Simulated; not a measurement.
**AlAs: single-point calculation**

AlAs (P6₃mc, 4 atoms in the cell), computed with DFT PBEsol, scalar-relativistic, plane waves, PAW, no spin polarisation.

The structure derives from a Materials Project entry. Figures and captions count atoms from 1; the log counts them from 0 in places.

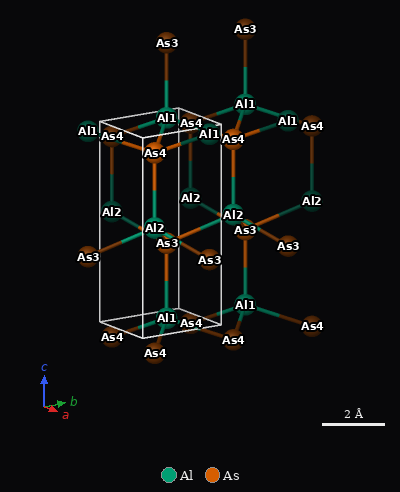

Fig. 1: The structure (ball-and-stick view of the cell of the calculation, repeated 1 × 2 × 1, seen slightly off an axis; neighbours outside the cell are drawn fainter; atoms are numbered from 1 in the order of the input). An atom can appear more than once, as a periodic image. Near neighbours in the periodic cell (some may lie outside the picture): Al has 4 As at 2.45 to 2.46 Å; As has 4 Al at 2.45 to 2.46 Å.

**Input file**
```yaml
crystal:
  lattice:
    - [4.002394052, 0.0, 0.0]
    - [-2.001197026, 3.466174925, 0.0]
    - [0.0, 0.0, 6.577805]
  atoms:
    - { symbol: Al, position: [0.33333333, 0.66666667, 0.000683] }
    - { symbol: Al, position: [0.66666667, 0.33333333, 0.500683] }
    - { symbol: As, position: [0.33333333, 0.66666667, 0.375317] }
    - { symbol: As, position: [0.66666667, 0.33333333, 0.875317] }
basis:
  ecutwfc: 420
kpoints:
  mp_grid: { grid: [6, 6, 4] }
hamiltonian:
  xc: pbesol
scf:
  occupations: { method: gaussian, width: 0.1 }
output:
  forces: true
  stress: true
  eigenvalues: true
```

Machine: 4 threads of Intel Xeon (Granite Rapids), 32 GiB of memory available, shared host.

Launched with:
```bash
dft run input.yaml --threads 4 --pin off --max-ram 11264MiB --backend cpu --events-out ev --progress --plain --runs-dir out
```

**What the program printed**
```
Engine: dft, x86_64-unknown-linux-gnu
Pseudopotentials: kind: paw
Pseudopotential: Al, paw, valence charge 3, recommended cutoff 420 eV (normal), Al.paw
Pseudopotential: As, paw, valence charge 15, recommended cutoff 420 eV (normal), As.paw
Functional definition: PBEsol
  exchange = pbesol_x
  correlation = pbesol_c
Crystal: 4 atoms, lattice volume = 91.254 Å³
Basis set: ecut = 420 eV, 1785 PW (Γ), exchange–correlation on 54×54×90 points (8 copies of the dense FFT grid, shifted against one another)
Bands: 22, of which v1, the nominal top of the filled ones, is band 18 counted from 1 (17 counted from 0)
Symmetry: 12 space group operations
Space group: P63mc (ITA 186), of the structure as read, at distance tolerance 4.5e-5 Å
k-points: 21 of 144 (time reversal used)
Non-local potential: Al, projectors of the file, l = 0: 2, l = 1: 2, l = 2: 1
Non-local potential: As, projectors of the file, l = 0: 2, l = 1: 2, l = 2: 3, l = 3: 1
PAW form: soft (Blöchl's): semilocal exchange-correlation on the pseudo side does not see the compensation charge
PAW frozen core: Al, regenerated for the run's functional, and the local potential with it (the file was generated under x = pbe(κ = 0.804, μ = 0.2195149727645171), c = pbe(β = 0.06672455060314922))
PAW frozen core: As, regenerated for the run's functional, and the local potential with it (the file was generated under x = pbe(κ = 0.804, μ = 0.2195149727645171), c = pbe(β = 0.06672455060314922))
PAW one-centre angular grid: Al, 110 points (default); XC on 64 Gauss nodes
PAW one-centre angular grid: As, 590 points (default); XC on 64 Gauss nodes
Initial density: superposition of atomic densities (neutral atoms: chi_scale 0, normalization atom), corrected by the library's trained network
Initial wavefunctions: pseudopotential atomic-orbital guess
Functional: x = pbesol(κ = 0.804, μ = 0.12345679012345678), c = pbesol(β = 0.046)
SCF iter   1: F=—  HF=-10676.858898 eV  |F-HF|=—  |Δ(HF+E_count)|=         —  Δρ=2.33e-3  dr2=8.42e-3  ethr=1.77e-3  ⟨swp⟩=5.6  Hψ=2144  notcnv=0
preconditioner: auto → Resta (q_TF=auto, 2.337 Å⁻¹)  ε∞=4.5  [insulator: Δε(μ)=1.632 eV  Ē_g=8.329 eV  σ=0.100 eV  W_gap=1.00  n_scr=22 (ndim 8)  ℏωp=15.5 eV  f_vac=0.018  D(μ)=0.00/eV (n_scr^D=0)  ε∞_Penn≈4.5]
SCF iter   2: F=—  HF=-10676.856488 eV  |F-HF|=—  |Δ(HF+E_count)|=   2.41e-3  Δρ=1.38e-3  dr2=2.84e-3  ethr=2.34e-5  ⟨swp⟩=2.0  Hψ=1008  notcnv=0
SCF iter   3: F=—  HF=-10676.856131 eV  |F-HF|=—  |Δ(HF+E_count)|=   3.57e-4  Δρ=3.80e-4  dr2=2.64e-4  ethr=7.89e-6  ⟨swp⟩=2.0  Hψ=630  notcnv=0
SCF iter   4: F=—  HF=-10676.856135 eV  |F-HF|=—  |Δ(HF+E_count)|=   3.48e-6  Δρ=1.14e-4  dr2=1.36e-5  ethr=7.32e-7  ⟨swp⟩=3.0  Hψ=840  notcnv=0
SCF iter   5: F=—  HF=-10676.856139 eV  |F-HF|=—  |Δ(HF+E_count)|=   4.02e-6  Δρ=2.54e-5  dr2=6.34e-7  ethr=3.78e-8  ⟨swp⟩=2.0  Hψ=840  notcnv=0
SCF iter   6: F=-10676.856139 eV  HF=-10676.856138 eV  |F-HF|=1.31e-7  |Δ(HF+E_count)|=   2.64e-7  Δρ=7.51e-6  dr2=6.34e-8  ethr=2.78e-10  ⟨swp⟩=6.0  Hψ=2144  notcnv=0
SCF 1 converged in 6 iterations: F = -10676.856139 eV  dr2 = 6.34e-8
  greatest PAW one-centre occupation: 0.999 electrons in one spin orbital (limit 2), on the As atom at site 2 (counted from 0), in its partial waves of l = 2
```

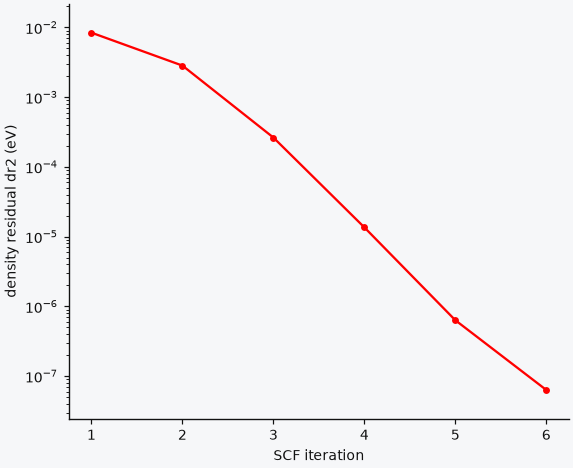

Fig. 2: Convergence of the self-consistent field: density residual dr2 against the SCF iteration. The residual falls at every step.

```
SCF converged after 6 iterations
Free energy (F): -10676.856139 eV
Harris-Foulkes:  -10676.856138 eV  (|F-HF|=1.31e-7)
Internal energy: -10676.856139 eV  (E = F + TS)
E sigma→0 (E₀):  -10676.856139 eV
Fermi energy:    7.137706 eV
--- Per-component energies (eV) ---
  E_band       = -538.953478
  E_kinetic    = 253.236782
  E_local      = -4245.228176  (includes V_loc(G=0)·N_el)
  E_nonlocal   = -1315.328533
  E_hartree    = 2265.893634
  E_xc         = -235.928074
  E_vxc        = -216.630855  (∫ρ·V_xc dr)
  E_paw        = -4496.509329  (= ΣΔE_a)
  E_vpaw       = 453.206633  (= ΣTr[D̂ρ^β])
  E_aug_tail   = 0.000011  (compensation charges beyond the density's cutoff)
  E_ewald      = -2904.963588
  E_core_change = 1.971135  (= ΣΔE_core)
  E_smearing   = -0.000000  (= −TS)
  E_closure    = -0.000000  (closes the sum)
  Σ components = -10676.856139   (vs F -10676.856139, Δ=0.00e0)
--- Forces (eV/Å), atoms counted from 1 ---
  atom   1  Al    -0.00000000    -0.00000000     0.00502274
  atom   2  Al    -0.00000000     0.00000000     0.00502274
  atom   3  As     0.00000000    -0.00000000    -0.00501198
  atom   4  As     0.00000000     0.00000000    -0.00501198
  max |Σ_I F_I| component: 2.15e-5 eV/Å
--- Stress (GPa, compression-positive) ---
        0.133191       0.000000       0.000000
        0.000000       0.133191       0.000000
        0.000000       0.000000      -0.020078
  P = ⅓ Tr σ = 0.0821 GPa (0.821 kbar)
--- Band table (eV; the first three rows and the last of 21) ---
  k-point 0: bands = ["-28.1913", "-28.1910", "-28.1880", "-28.1880", "-28.1875", "-28.1875", "-28.1781", "-28.1781", "-28.1776", "-28.1776", "-5.6546", "-4.2481", "0.6324", "5.3380", "5.3380", "6.1849", "6.3087", "6.3087", "8.0262", "8.2396", "10.2620", "10.2620"]
  k-point 1: bands = ["-28.1913", "-28.1911", "-28.1880", "-28.1880", "-28.1876", "-28.1876", "-28.1781", "-28.1781", "-28.1777", "-28.1777", "-5.5027", "-4.5378", "1.2595", "4.7357", "5.4563", "5.4563", "6.1362", "6.1362", "8.2323", "9.1931", "10.3990", "10.3990"]
  k-point 2: bands = ["-28.1912", "-28.1912", "-28.1878", "-28.1878", "-28.1878", "-28.1878", "-28.1779", "-28.1779", "-28.1779", "-28.1779", "-5.0814", "-5.0814", "2.7899", "2.7899", "5.7701", "5.7701", "5.7701", "5.7701", "8.7975", "8.7975", "10.8352", "10.8352"]
  k-point 20: bands = ["-28.1904", "-28.1904", "-28.1876", "-28.1876", "-28.1874", "-28.1874", "-28.1776", "-28.1776", "-28.1776", "-28.1776", "-3.8117", "-3.8117", "0.9326", "0.9326", "2.8433", "2.8433", "4.9956", "4.9956", "8.9527", "8.9527", "10.8117", "10.8117"]
```

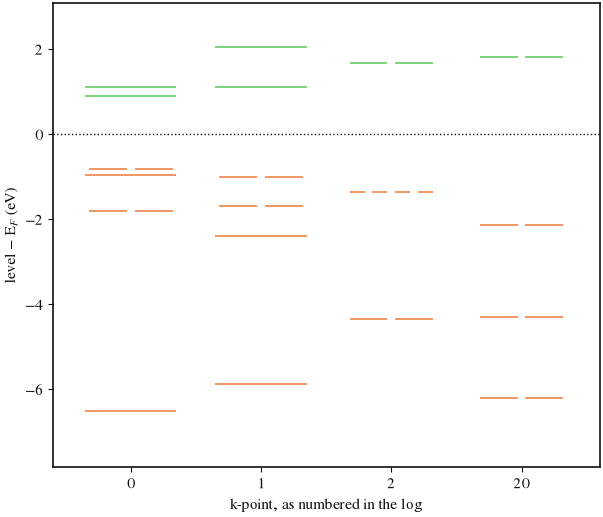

Fig. 3: Kohn–Sham levels near the Fermi level (dotted) at the few k-points that the log prints; levels within 0.02 eV of each other stand side by side. Among these points the highest filled and lowest empty levels are 1.72 eV apart; the gap on the full mesh, 1.66 eV, has an edge at a point that isn't printed.

**Key numbers**

- outcome: converged
- space group (tolerance 0.01 Å): P6₃mc (186)
- electrons treated: 36
- free energy: −10676.8561 eV
- Fermi energy: 7.138 eV
- gap on the k-point mesh: 1.66 eV
- pressure: 0.08 GPa
- largest force (length of the vector): 0.005 eV/Å
- wall time: 0.89 s (CPU time 2.7 s)
- peak memory: 0.39 GiB
